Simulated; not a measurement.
# C on the N site in Ge₃N₄: how the atoms around it move

C on the N site in Ge₃N₄, a crystal with space group P6₃/m: charge state −1, in a supercell of 56 atoms. The atoms were relaxed with PBEsol.

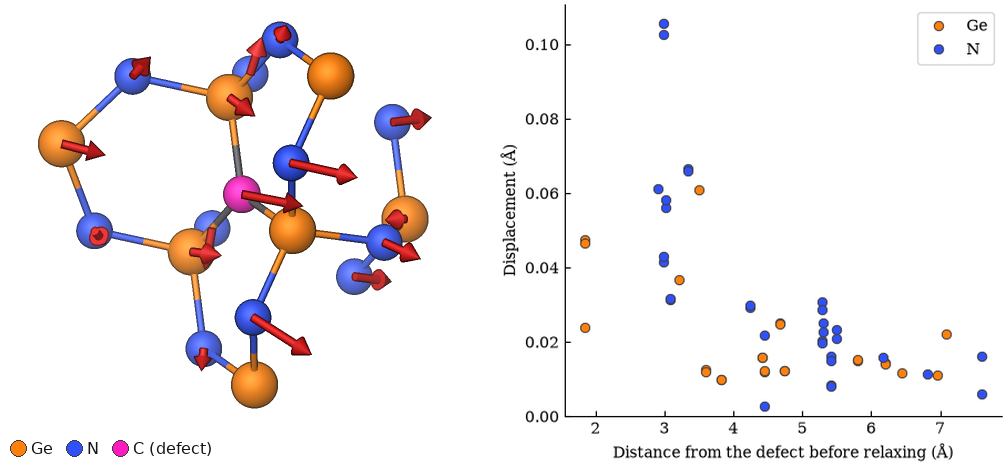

Left: the surroundings of the defect before relaxing, with arrows 14 times as long as the displacements. Right: how far each other atom moves.

The nearest neighbours of the C atom are three Ge. Their distance from it shrinks from 1.84 to 1.83 Å on average. The largest displacement of another atom is 0.11 Å; beyond 4.0 Å, half the shortest distance between a defect and its periodic image, no atom moves by more than 0.04 Å.

Measured cost: 52 s on 4 threads of Intel Xeon Platinum 8259CL at 2.50GHz (Skylake/Cascade Lake), shared host (relaxation of atoms, PBEsol, Ge24CN31, 56 atoms, charge -1, k-mesh 1×1×1, cutoff 420 eV).
